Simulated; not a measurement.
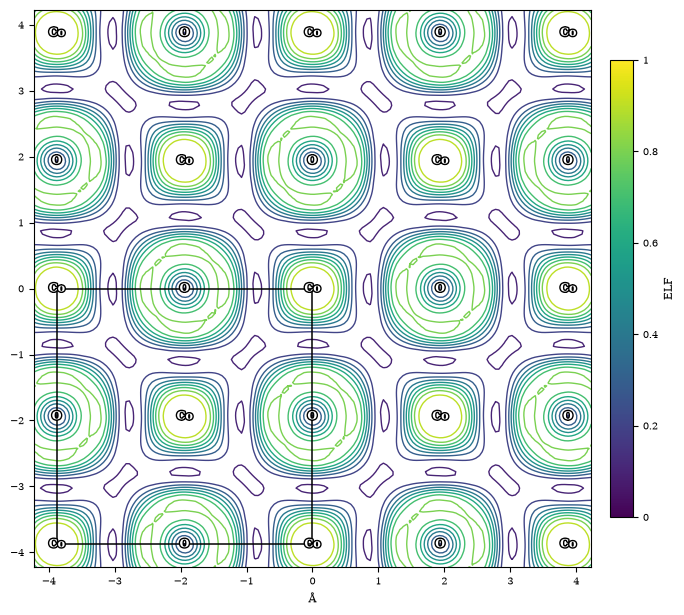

CoO. ELF on the (010) plane of the conventional cell.

Space group Fm-3m; computed pressure about 30 GPa in this cell; the program warned that a starting moment wasn't kept; spin-polarised.

All numbers below come from Kohn-Sham DFT of a periodic cell, LDA, built-in PAW.

### Describe what can be read from this map.

The plane passes through Co and O nuclei.
Co–O (1.94 Å): the ELF peaks at about 0.80 in the valence shell of O, 0.6 Å from its nucleus, and is about 0.15 at the midpoint: no shared electron pair shows on this line.
The features right at Co lie inside the PAW spheres, where the map follows smoothed inner orbitals and isn't to be read closely.

### Does the calculation make it a metal, or give it a gap?

It is gapless in this calculation (a metal or semimetal); semilocal functionals without U, or without the true magnetic order, often close the gap of such compounds.

Run time: the LDA cell relaxation behind this (2 atoms in its input) took 13 s (wall time) on 2 threads of Arm Neoverse V1, with a peak memory of 0.29 GiB. The host was shared, and the program was a development build.
